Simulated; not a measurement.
# Which axis? Three views of LaCoSi

LaCoSi in the tetragonal space group P4/nmm; a = 4.053 Å and c = 7.340 Å. This is the relaxed structure, by PBE.

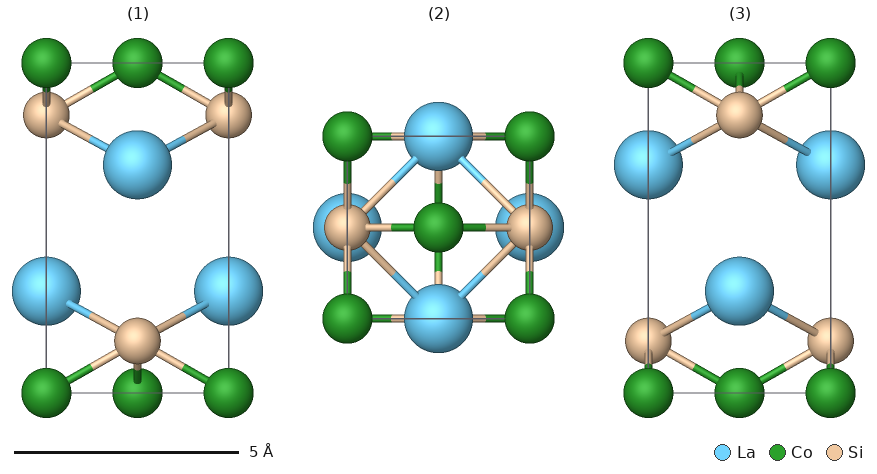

## Questions

1. Which panel looks down c?

## Answers

1. Panel (2). Down c the outline of a tetragonal cell is a square, 4.05 Å on a side. The other two show rectangles of 4.05 by 7.34 Å.

Atoms that lie behind one another merge in such a view: the 18 balls drawn show at 12 places down a, 12 places down b and 9 places down c.

Whether LaCoSi takes this structure at room conditions isn't tested here.

Run time: 68 s on 4 threads of Arm Neoverse V2, shared host (cell relaxation, PBE, spin-polarised, LaCoSi, 6 atoms, k-mesh 8×8×4, cutoff 420 eV).
